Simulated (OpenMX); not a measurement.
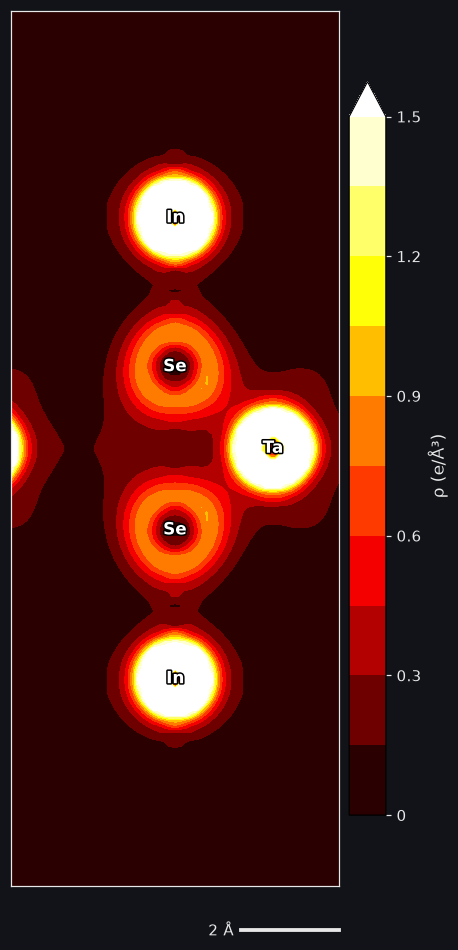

TaIn2Se2 (slab). Valence pseudo-density on the (110) plane of the calculation cell, a cut from vacuum to vacuum.

Not relaxed (largest force 0.5 eV/Å).

Level of theory: Kohn-Sham DFT of a periodic cell, PBE, OpenMX 2013 PBE set in OpenMX.

Question: Describe what can be read from this map.

Answer: The plane passes through In, Se and Ta nuclei.
Ta–Se (2.59 Å): ρ is about 0.45 e/Å³ halfway.
In–Se (3.02 Å): ρ is about 0.12 e/Å³ halfway.
The density dies away to nearly zero in the vacuum.

Cost: the PBE single point behind this (5 atoms in its input) took 5.5 min on one thread of Intel Xeon Platinum 8488C (Sapphire Rapids). The host was shared with other jobs, which can slow a run.
